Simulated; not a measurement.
**CdFHS: one molecule under many settings**

Aim: run CdFHS under a spread of inputs, and see what each costs and gives.

The runs use an electronic-structure code, Gaussian basis; the settings change from run to run.

1 further run of the same task is left out (for a known fault of the program).

**1. The molecule**

The geometry comes from an earlier relaxation with PBE0-D4 in a triple-zeta def2 set; it is a stationary point. Cd takes a core potential in def2 sets; no spin-orbit term is included.

SMILES `[F][Cd][SH]`, 4 atoms, charge 0, spin multiplicity 1.

Atoms are counted from 1 here; the program's logs count them from 0.

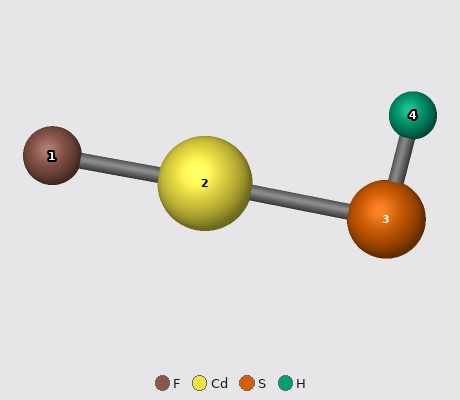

The geometry (fluorine brown, cadmium yellow, sulfur orange, hydrogen teal); atoms are numbered from 1 in the order of the file.

**2. B3LYP/def2-mTZVP**

Options: charge +1, multiplicity 2, D4 dispersion, high accuracy.

The input, in.yaml:

```yaml
crystal:
  periodic: [false, false, false]
  atoms:
    - {symbol: F, position_ang: [-0.329904, 0.142753, 2.620005]}
    - {symbol: Cd, position_ang: [-0.289135, 0.126034, 0.681862]}
    - {symbol: S, position_ang: [-0.270750, 0.120262, -1.628645]}
    - {symbol: H, position_ang: [0.945290, -0.449348, -1.693522]}
basis:
  gaussian: {orbitals: def2-mTZVP}
total_charge: 1
magnetization: {spin_polarized: true, initial_magnetization: 1}
hamiltonian: {xc: {name: B3LYP}, dispersion: d4}
accuracy: high
output: {forces: true}
```

On the command line:

```console
$ dft run in.yaml --threads 4 --pin off --events-out ev --progress --plain --max-ram 10444MiB
```

Log:

```text
Functional definition: B3LYP
  name "B3LYP"
  cite "Stephens, Devlin, Chabalowski & Frisch, J. Phys. Chem. 98, 11623 (1994) doi:10.1021/j100096a001"
  cite "Becke, Phys. Rev. A 38, 3098 (1988) doi:10.1103/PhysRevA.38.3098"
  cite "Lee, Yang & Parr, Phys. Rev. B 37, 785 (1988) doi:10.1103/PhysRevB.37.785"
  cite "Vosko, Wilk & Nusair, Can. J. Phys. 58, 1200 (1980) doi:10.1139/p80-159"
  parameter a0 = 0.2
  parameter ax = 0.72
  parameter ac = 0.81
  exchange = (1 - a0 - ax)*slater_x + ax*b88_x + a0*exact_x
  correlation = (1 - ac)*vwn_rpa_c + ac*lyp_c
1497 factors; integrals over basis functions are off by at most 2.0e-8 eV
mean field evaluation 1: about -18114.7525 eV, gradient 6.6e1 eV
mean field evaluation 2: about -17842.8039 eV, gradient 1.6e2 eV
mean field evaluation 4: about -18125.1549 eV, gradient 2.5e1 eV
mean field evaluation 8: about -18128.0790 eV, gradient 9.3e-1 eV
mean field evaluation 16: about -18128.2025 eV, gradient 4.1e-3 eV
mean field evaluation 32: about -18119.2040 eV, gradient 3.6e1 eV
mean field evaluation 64: about -18119.2040 eV, gradient 3.6e1 eV
mean field -18128.20247251 eV, -666.1991531277 hartree, gradient 4.9e-8 eV, S^2 0.754021; 8 other end points of the search recorded, 0 dependent functions left out
the calculation of the forces begins
reference -18128.20250754 eV, -666.1991544151 hartree; 23, 22 occupied and 54, 55 virtual orbitals, 1497 factors
Total energy: -18128.30578743 eV, -666.2029498811 hartree
Atom 0 at    -0.329904     0.142753     2.620005 Å, force     0.023002    -0.010200    -0.468364 eV/Å
Atom 1 at    -0.289135     0.126034     0.681862 Å, force    -0.130816     0.058662     2.134256 eV/Å
Atom 2 at    -0.270750     0.120262    -1.628645 Å, force    -0.404880     0.191497    -1.479833 eV/Å
Atom 3 at     0.945290    -0.449348    -1.693522 Å, force     0.512695    -0.239958    -0.186059 eV/Å
Dipole moment:     0.248867    -0.114698    -1.538811 e Å
```

It took 9.5 s on 4 threads of Arm Neoverse V2, shared host; peak memory 0.34 GiB.

Largest force 2.139 eV/Å, ⟨S²⟩ 0.754.

**3. PBE-QIDH/def2-SVP**

This run has charge +1, multiplicity 2, the search for lower states set to off.

in.yaml: that of step 2 with these lines changed.

```diff
@@ -8,7 +8,6 @@
 basis:
-  gaussian: {orbitals: def2-mTZVP}
+  gaussian: {orbitals: def2-SVP}
 total_charge: 1
 magnetization: {spin_polarized: true, initial_magnetization: 1}
-hamiltonian: {xc: {name: B3LYP}, dispersion: d4}
-accuracy: high
-output: {forces: true}
+hamiltonian: {xc: {name: PBE-QIDH}}
+scf: {lower_state_search: off}
```

Launched as before.

Log:

```text
Functional definition: PBE-QIDH
  name "PBE-QIDH"
  cite "Brémond, Sancho-García, Pérez-Jiménez & Adamo, J. Chem. Phys. 141, 031101 (2014) doi:10.1063/1.4890314"
  cite "Perdew, Burke & Ernzerhof, Phys. Rev. Lett. 77, 3865 (1996) doi:10.1103/PhysRevLett.77.3865"
  parameter a = 3^(-1/3)
  parameter c = 1/3
  exchange = (1 - a)*pbe_x + a*exact_x
  correlation = (1 - c)*pbe_c + c*(mp2_os + mp2_ss)
these checks for a lower state are left out or cut short: stability, starts, cluster_reference, orbital_swaps, neighbouring_geometries, increment
669 factors; integrals over basis functions are off by at most 1.1e-3 eV
mean field evaluation 1: about -18088.5811 eV, gradient 4.8e1 eV
mean field evaluation 2: about -18088.7346 eV, gradient 4.7e1 eV
mean field evaluation 4: about -18096.1979 eV, gradient 9.8e0 eV
mean field evaluation 8: about -18096.8170 eV, gradient 8.8e-1 eV
mean field evaluation 16: about -18096.8239 eV, gradient 3.7e-3 eV
mean field -18096.82392986 eV, -665.0460129547 hartree, gradient 6.6e-6 eV, S^2 0.757054; 0 other end points of the search recorded, 0 dependent functions left out
6 core orbitals not correlated: weight in the atoms' cores, before any rotation towards them, 1.000 or more for the frozen orbitals, at most 0.000 for the correlated occupied ones
reference -18096.82394198 eV, -665.0460134001 hartree; 17, 16 occupied and 45, 46 virtual orbitals, 669 factors
second order -19.97287556 eV of doubles, -0.00000000 eV of singles
Total energy: -18103.48156717 eV, -665.2906766130 hartree
Checks for a lower state left out: stability, starts, cluster_reference, orbital_swaps, neighbouring_geometries, increment
```

It took 0.9 s on 4 threads of Arm Neoverse V2, shared host.

⟨S²⟩ 0.757.

**4. revPBE0/x2c-TZVPPall**

in.yaml: that of step 3 with these lines changed.

```diff
@@ -8,6 +8,4 @@
 basis:
-  gaussian: {orbitals: def2-SVP}
-total_charge: 1
-magnetization: {spin_polarized: true, initial_magnetization: 1}
-hamiltonian: {xc: {name: PBE-QIDH}}
-scf: {lower_state_search: off}
+  gaussian: {orbitals: x2c-TZVPPall}
+hamiltonian: {xc: {name: revPBE0}}
+output: {forces: true}
```

The command is unchanged.

Log:

```text
Functional definition: revPBE0
  name "revPBE0"
  cite "Zhang & Yang, Phys. Rev. Lett. 80, 890 (1998) doi:10.1103/PhysRevLett.80.890"
  cite "Adamo & Barone, J. Chem. Phys. 110, 6158 (1999) doi:10.1063/1.478522"
  cite "Perdew, Burke & Ernzerhof, Phys. Rev. Lett. 77, 3865 (1996) doi:10.1103/PhysRevLett.77.3865"
  parameter a = 0.25
  parameter kappa = 1.245
  parameter beta = 0.06672455060314922
  exchange = (1 - a)*pbe_x(kappa = kappa, mu = beta*pi^2/3) + a*exact_x
  correlation = pbe_c(beta = beta)
1220 factors; their error is unknown
mean field evaluation 1: about -165813.8547 eV, gradient 4.8e1 eV
mean field evaluation 2: about -165794.7431 eV, gradient 1.2e2 eV
mean field evaluation 4: about -165817.7791 eV, gradient 7.0e0 eV
mean field evaluation 8: about -165818.0950 eV, gradient 1.9e-1 eV
mean field evaluation 16: about -165818.0951 eV, gradient 7.4e-5 eV
mean field -165818.09506192 eV, -6093.7025979838 hartree, gradient 7.4e-5 eV, S^2 0.000000; 0 other end points of the search recorded, 0 dependent functions left out
the calculation of the forces begins
reference -165818.09509609 eV, -6093.7025992395 hartree; 37, 37 occupied and 129, 129 virtual orbitals, 1220 factors
Total energy: -165818.09509609 eV, -6093.7025992395 hartree
Relativity: scalar
Atom 0 at    -0.329904     0.142753     2.620005 Å, force    -0.006520     0.002897     0.128274 eV/Å
Atom 1 at    -0.289135     0.126034     0.681862 Å, force     0.005523    -0.002621     0.027356 eV/Å
Atom 2 at    -0.270750     0.120262    -1.628645 Å, force     0.003302    -0.001363    -0.150119 eV/Å
Atom 3 at     0.945290    -0.449348    -1.693522 Å, force    -0.002305     0.001087    -0.005510 eV/Å
Dipole moment:     0.135878    -0.063227    -0.348816 e Å
```

Wall time 2.6 s (4 threads of Arm Neoverse V2, shared host); peak memory 0.43 GiB.

Largest force 0.150 eV/Å, dipole 1.82 D.

**5. PBEsol/def2-TZVPD**

This run has D3(BJ) with three-body dispersion.

in.yaml: that of step 4 with these lines changed.

```diff
@@ -8,4 +8,3 @@
 basis:
-  gaussian: {orbitals: x2c-TZVPPall}
-hamiltonian: {xc: {name: revPBE0}}
-output: {forces: true}
+  gaussian: {orbitals: def2-TZVPD}
+hamiltonian: {xc: {name: PBEsol}, dispersion: d3bjatm}
```

Launched as before.

Log:

```text
Functional definition: PBEsol
  name "PBEsol"
  cite "Perdew et al., Phys. Rev. Lett. 100, 136406 (2008) doi:10.1103/PhysRevLett.100.136406"
  cite "Perdew, Burke & Ernzerhof, Phys. Rev. Lett. 77, 3865 (1996) doi:10.1103/PhysRevLett.77.3865"
  parent pbesol
  exchange = pbesol_x
  correlation = pbesol_c
910 factors; their error is unknown
mean field evaluation 1: about -18092.8797 eV, gradient 5.7e1 eV
mean field evaluation 2: about -17997.4820 eV, gradient 2.3e2 eV
mean field evaluation 4: about -18097.7545 eV, gradient 2.3e1 eV
mean field evaluation 8: about -18098.7812 eV, gradient 1.3e-1 eV
mean field evaluation 16: about -18098.7736 eV, gradient 1.4e-4 eV
mean field -18098.77356095 eV, -665.1176605757 hartree, gradient 5.9e-5 eV, S^2 0.000000; 0 other end points of the search recorded, 0 dependent functions left out
reference -18098.77361830 eV, -665.1176626833 hartree; 23, 23 occupied and 112, 112 virtual orbitals, 910 factors
Total energy: -18098.80462671 eV, -665.1188022211 hartree
```

It took 1 s on 4 threads of Arm Neoverse V2, shared host.

**6. wB97M-V/def2-TZVPP**

Options: charge -1, multiplicity 2, restricted open-shell orbitals, atoms shaken by 0.03 Å, a point charge of 1.00 e beside it, the search for lower states set to full.

The input, in.yaml:

```yaml
crystal:
  periodic: [false, false, false]
  atoms:
    - {symbol: F, position_ang: [-0.317289, 0.136768, 2.650830]}
    - {symbol: Cd, position_ang: [-0.304290, 0.172815, 0.654039]}
    - {symbol: S, position_ang: [-0.281726, 0.088553, -1.642048]}
    - {symbol: H, position_ang: [0.961924, -0.443790, -1.677053]}
basis:
  gaussian: {orbitals: def2-TZVPP, point_charges: [{charge: 1.00, position_ang: [5.265, -0.674, -0.489]}]}
total_charge: -1
magnetization: {spin_polarized: false, initial_magnetization: 1}
hamiltonian: {xc: {name: wB97M-V}}
scf: {lower_state_search: full}
output: {forces: true}
```

Launched as before.

Log:

```text
Functional definition: wB97M-V
  name "wB97M-V"
  cite "Mardirossian & Head-Gordon, J. Chem. Phys. 144, 214110 (2016) doi:10.1063/1.4952647"
  cite "Becke, J. Chem. Phys. 107, 8554 (1997) doi:10.1063/1.475007"
  cite "Vydrov & Van Voorhis, J. Chem. Phys. 133, 244103 (2010) doi:10.1063/1.3521275"
  # Of w^i u^j: cxij and so on, Table III.
  parameter omega = 0.3/bohr
  parameter cx = 0.15
  parameter cx01 = 1.007
  parameter cx10 = 0.259
  parameter css00 = 0.443
  parameter css04 = -1.437
  parameter css10 = -4.535
  parameter css20 = -3.390
  parameter css43 = 4.278
  parameter cos00 = 1.000
  parameter cos10 = 1.358
  parameter cos20 = 2.924
  parameter cos21 = -8.812
  parameter cos60 = -1.390
  parameter cos61 = 9.142
  parameter b = 6.0
  parameter c = 0.01
  gx(w, u) = 1 - cx + cx01*u + cx10*w
  gss(w, u) = css00 + css04*u^4 + css10*w + css20*w^2 + css43*w^4*u^3
  gos(w, u) = cos00 + cos10*w + (cos20 + cos21*u)*w^2 + (cos60 + cos61*u)*w^6
  exchange = spin_sum(e_x_unif_sr(omega)*gx(b97_w, b97_u_x)) + cx*exact_x_sr(omega) + exact_x_lr(omega)
  correlation = spin_sum(e_c_pw_mod_same_spin*gss(b97_w, b97_u_same))
      + integral(e_c_pw_mod_opposite_spin*gos(b97_w_opposite, b97_u_opposite)) + vv10(b, c)
888 factors; their error is unknown
152 factors; integrals over basis functions are off by at most 4.2e-5 eV
mean field evaluation 1: about -18135.2224 eV, gradient 1.8e1 eV
mean field evaluation 2: about -18135.5898 eV, gradient 1.6e1 eV
mean field evaluation 4: about -18135.9884 eV, gradient 1.6e0 eV
mean field evaluation 8: about -18136.0079 eV, gradient 1.3e-1 eV
mean field evaluation 16: about -18136.0652 eV, gradient 2.4e-3 eV
mean field evaluation 32: about -18135.3002 eV, gradient 8.4e0 eV
mean field evaluation 64: about -18136.0039 eV, gradient 3.9e-1 eV
mean field evaluation 96: about -18136.0652 eV, gradient 1.2e-2 eV
mean field evaluation 128: about -18136.0652 eV, gradient 1.7e-4 eV
mean field evaluation 160: about -18125.9368 eV, gradient 5.0e1 eV
mean field evaluation 192: about -18136.0074 eV, gradient 1.9e-1 eV
mean field evaluation 224: about -18136.0652 eV, gradient 2.5e-3 eV
mean field -18136.06516453 eV, -666.4881017300 hartree, gradient 2.7e-5 eV, S^2 0.750000; 11 other end points of the search recorded, 0 dependent functions left out
the calculation of the forces begins
reference -18136.06520657 eV, -666.4881032751 hartree; 24, 23 occupied and 119, 120 virtual orbitals, 888 factors
Total energy: -18136.06520657 eV, -666.4881032751 hartree
Atom 0 at    -0.317289     0.136768     2.650830 Å, force    -0.377374     0.001645     0.923051 eV/Å
Atom 1 at    -0.304290     0.172815     0.654039 Å, force     1.218305    -0.045356     1.259915 eV/Å
Atom 2 at    -0.281726     0.088553    -1.642048 Å, force    -0.046256    -0.175640    -2.447324 eV/Å
Atom 3 at     0.961924    -0.443790    -1.677053 Å, force    -0.345907     0.141023     0.170366 eV/Å
Dipole moment:    -0.662310     0.070088    -0.211938 e Å
```

It took 41 s on 4 threads of Arm Neoverse V2, shared host; peak memory 0.56 GiB.

Largest force 2.454 eV/Å.

**7. BHLYP/x2c-TZVPPall**

The input, in.yaml:

```yaml
crystal:
  periodic: [false, false, false]
  atoms:
    - {symbol: F, position_ang: [-0.329904, 0.142753, 2.620005]}
    - {symbol: Cd, position_ang: [-0.289135, 0.126034, 0.681862]}
    - {symbol: S, position_ang: [-0.270750, 0.120262, -1.628645]}
    - {symbol: H, position_ang: [0.945290, -0.449348, -1.693522]}
basis:
  gaussian: {orbitals: x2c-TZVPPall}
hamiltonian: {xc: {name: BHLYP}}
output: {forces: true}
```

Same command.

Log:

```text
Functional definition: BHLYP
  name "BHLYP"
  cite "Becke, J. Chem. Phys. 98, 1372 (1993) doi:10.1063/1.464304"
  cite "Becke, Phys. Rev. A 38, 3098 (1988) doi:10.1103/PhysRevA.38.3098"
  cite "Lee, Yang & Parr, Phys. Rev. B 37, 785 (1988) doi:10.1103/PhysRevB.37.785"
  parameter a = 0.5
  exchange = (1 - a)*b88_x + a*exact_x
  correlation = lyp_c
1292 factors; their error is unknown
mean field evaluation 1: about -165819.9556 eV, gradient 4.4e1 eV
mean field evaluation 2: about -165815.4311 eV, gradient 7.3e1 eV
mean field evaluation 4: about -165823.2934 eV, gradient 2.6e0 eV
mean field evaluation 8: about -165823.3063 eV, gradient 3.1e-2 eV
mean field evaluation 16: about -165823.7900 eV, gradient 6.8e-5 eV
mean field -165823.78997893 eV, -6093.9118823237 hartree, gradient 6.8e-5 eV, S^2 0.000000; 0 other end points of the search recorded, 0 dependent functions left out
the calculation of the forces begins
reference -165823.79012589 eV, -6093.9118877245 hartree; 37, 37 occupied and 129, 129 virtual orbitals, 1292 factors
Total energy: -165823.79012589 eV, -6093.9118877245 hartree
Relativity: scalar
Atom 0 at    -0.329904     0.142753     2.620005 Å, force     0.000986    -0.000361    -0.081641 eV/Å
Atom 1 at    -0.289135     0.126034     0.681862 Å, force    -0.020669     0.009348     0.272529 eV/Å
Atom 2 at    -0.270750     0.120262    -1.628645 Å, force     0.285068    -0.133340    -0.169366 eV/Å
Atom 3 at     0.945290    -0.449348    -1.693522 Å, force    -0.265384     0.124353    -0.021522 eV/Å
Dipole moment:     0.137508    -0.063961    -0.373529 e Å
```

It took 2.8 s on 4 threads of Arm Neoverse V2, shared host; peak memory 0.45 GiB.

Largest force 0.357 eV/Å, dipole 1.94 D.

**8. B97/def2-mTZVP**

Set apart from the defaults: charge +1, multiplicity 2.

in.yaml: that of step 7 with these lines changed.

```diff
@@ -8,4 +8,6 @@
 basis:
-  gaussian: {orbitals: x2c-TZVPPall}
-hamiltonian: {xc: {name: BHLYP}}
+  gaussian: {orbitals: def2-mTZVP}
+total_charge: 1
+magnetization: {spin_polarized: true, initial_magnetization: 1}
+hamiltonian: {xc: {name: B97}}
 output: {forces: true}
```

The command is unchanged.

Log:

```text
Functional definition: B97
  name "B97"
  cite "Becke, J. Chem. Phys. 107, 8554 (1997) doi:10.1063/1.475007"
  parameter cx = 0.1943
  parameter cx0 = 0.8094
  parameter cx1 = 0.5073
  parameter cx2 = 0.7481
  parameter css0 = 0.1737
  parameter css1 = 2.3487
  parameter css2 = -2.4868
  parameter cos0 = 0.9454
  parameter cos1 = 0.7471
  parameter cos2 = -4.5961
  exchange = spin_sum(e_x_unif_s*poly(b97_u_x, cx0, cx1, cx2)) + cx*exact_x
  correlation = spin_sum(e_c_pw_same_spin*poly(b97_u_same, css0, css1, css2))
      + integral(e_c_pw_opposite_spin*poly(b97_u_opposite, cos0, cos1, cos2))
754 factors; integrals over basis functions are off by at most 8.5e-4 eV
mean field evaluation 1: about -18111.2720 eV, gradient 6.5e1 eV
mean field evaluation 2: about -17839.1567 eV, gradient 1.6e2 eV
mean field evaluation 4: about -18120.6666 eV, gradient 2.7e1 eV
mean field evaluation 8: about -18124.2321 eV, gradient 1.3e0 eV
mean field evaluation 16: about -18124.3525 eV, gradient 7.6e-4 eV
mean field evaluation 32: about -18122.9876 eV, gradient 7.0e-2 eV
mean field evaluation 64: about -18122.3739 eV, gradient 1.6e1 eV
mean field -18124.35246764 eV, -666.0576680585 hartree, gradient 7.7e-6 eV, S^2 0.754396; 8 other end points of the search recorded, 0 dependent functions left out
the calculation of the forces begins
reference -18124.35249345 eV, -666.0576690069 hartree; 23, 22 occupied and 54, 55 virtual orbitals, 754 factors
Total energy: -18124.35249345 eV, -666.0576690069 hartree
Atom 0 at    -0.329904     0.142753     2.620005 Å, force     0.022176    -0.009882    -0.412799 eV/Å
Atom 1 at    -0.289135     0.126034     0.681862 Å, force    -0.131680     0.059190     2.033457 eV/Å
Atom 2 at    -0.270750     0.120262    -1.628645 Å, force    -0.442508     0.209062    -1.429155 eV/Å
Atom 3 at     0.945290    -0.449348    -1.693522 Å, force     0.552011    -0.258370    -0.191504 eV/Å
Dipole moment:     0.250917    -0.115709    -1.496958 e Å
```

It took 9.5 s on 4 threads of Arm Neoverse V2, shared host; peak memory 0.28 GiB.

Largest force 2.039 eV/Å, ⟨S²⟩ 0.754.

**9. All runs side by side**

```csv
level,charge,multiplicity,geometry,functions,energy (eV),time
B3LYP/def2-mTZVP,1,2,relaxed,77,-18128.306,9.5 s
PBE-QIDH/def2-SVP,1,2,relaxed,68,-18103.482,0.9 s
revPBE0/x2c-TZVPPall,0,1,relaxed,166,-165818.095,2.6 s
PBEsol/def2-TZVPD,0,1,relaxed,135,-18098.805,1 s
wB97M-V/def2-TZVPP,-1,2,"shaken, point charge",143,-18136.065,41 s
BHLYP/x2c-TZVPPall,0,1,relaxed,166,-165823.790,2.8 s
B97/def2-mTZVP,1,2,relaxed,77,-18124.352,9.5 s
```

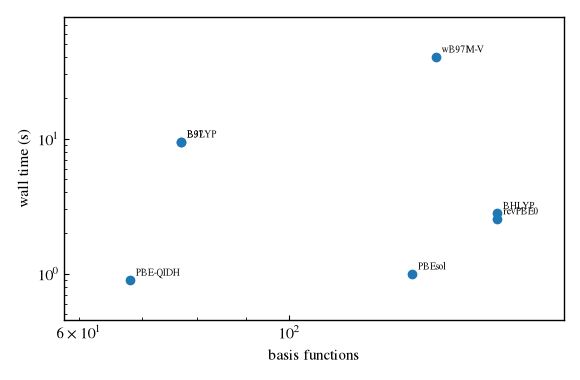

Wall time against the number of basis functions (shared host).

**10. Summary of results**

| quantity | value |
| --- | --- |
| runs | 7 |
| quickest | PBE-QIDH/def2-SVP, 0.9 s |
| slowest | wB97M-V/def2-TZVPP, 41 s |
| spread of total energies, same state and geometry | 147725.0 eV |
| dipole, same state and geometry | 1.82 to 1.94 D |

wB97M-V/def2-TZVPP took 45 times as long as PBE-QIDH/def2-SVP. The jobs differ in tasks and options as well as level. Total energies at one charge and spin differ by 147725 eV between levels, so only differences within one level mean anything. Some of these runs are scalar-relativistic and others not, which shifts the totals of all-electron atoms past neon by eV; core potentials, where a basis has them, take the core out of the total altogether. At the PBE0-D4/def2-TZVP geometry and in the same state, runs without warnings or point charges leave forces up to 0.36 eV/Å (BHLYP/x2c-TZVPPall).
